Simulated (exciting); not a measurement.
# X-ray absorption near the O K edge of MgO, electron and core hole interacting

MgO, hexagonal, space group P6₃mc (No. 186); a = 3.251 Å and c = 10.386 Å. The absorbing O atom has four Mg at 1.97 Å as nearest neighbours. The all-electron program exciting solved the Bethe–Salpeter equation for the O K edge on LDA bands, with 33 empty bands on 6 × 6 × 1 k-points and a Lorentzian half width of 0.45 eV. The curves differ in how much of the interaction between the excited electron and the core hole they keep.

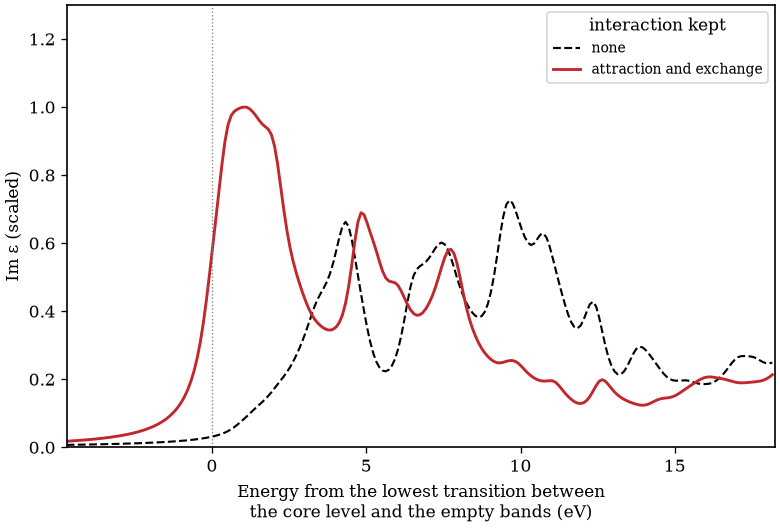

In the range drawn the curve without any interaction is highest at 9.6 eV, the one with the full interaction at 1.1 eV. Of the absorption drawn, the part below 3 eV rises from 7 to 40 %: the attraction between the electron and the hole moves weight down. The first bright line lies within 0.1 eV of the plot's zero. On 36 k-points such energies aren't converged. Small wiggles at higher energy come partly from the coarse mesh. The computed onset is no measured edge energy, so only energy differences are shown. The crystal has two inequivalent O sites; this is one of them. This is not the usual form of MgO, which has the space group Fm3̄m.

Wall times of the underlying runs (exciting, LDA, LAPW, MgO, 8 atoms, k-mesh 6×6×1), on shared hosts:

| run | empty bands | hardware | wall time |
| --- | --- | --- | --- |
| SCF | – | 4 MPI ranks of Intel Xeon at 2.70GHz | 1.7 min |
| core-level BSE, from stored matrix elements | 33 | 4 MPI ranks of Intel Xeon at 2.70GHz | 18 min |
| independent-particle core spectrum, from stored matrix elements | 33 | 4 threads of Intel Xeon at 2.70GHz | 3 s |

Each time is that of one step. Some steps read the files of earlier runs, which need not all be listed here.
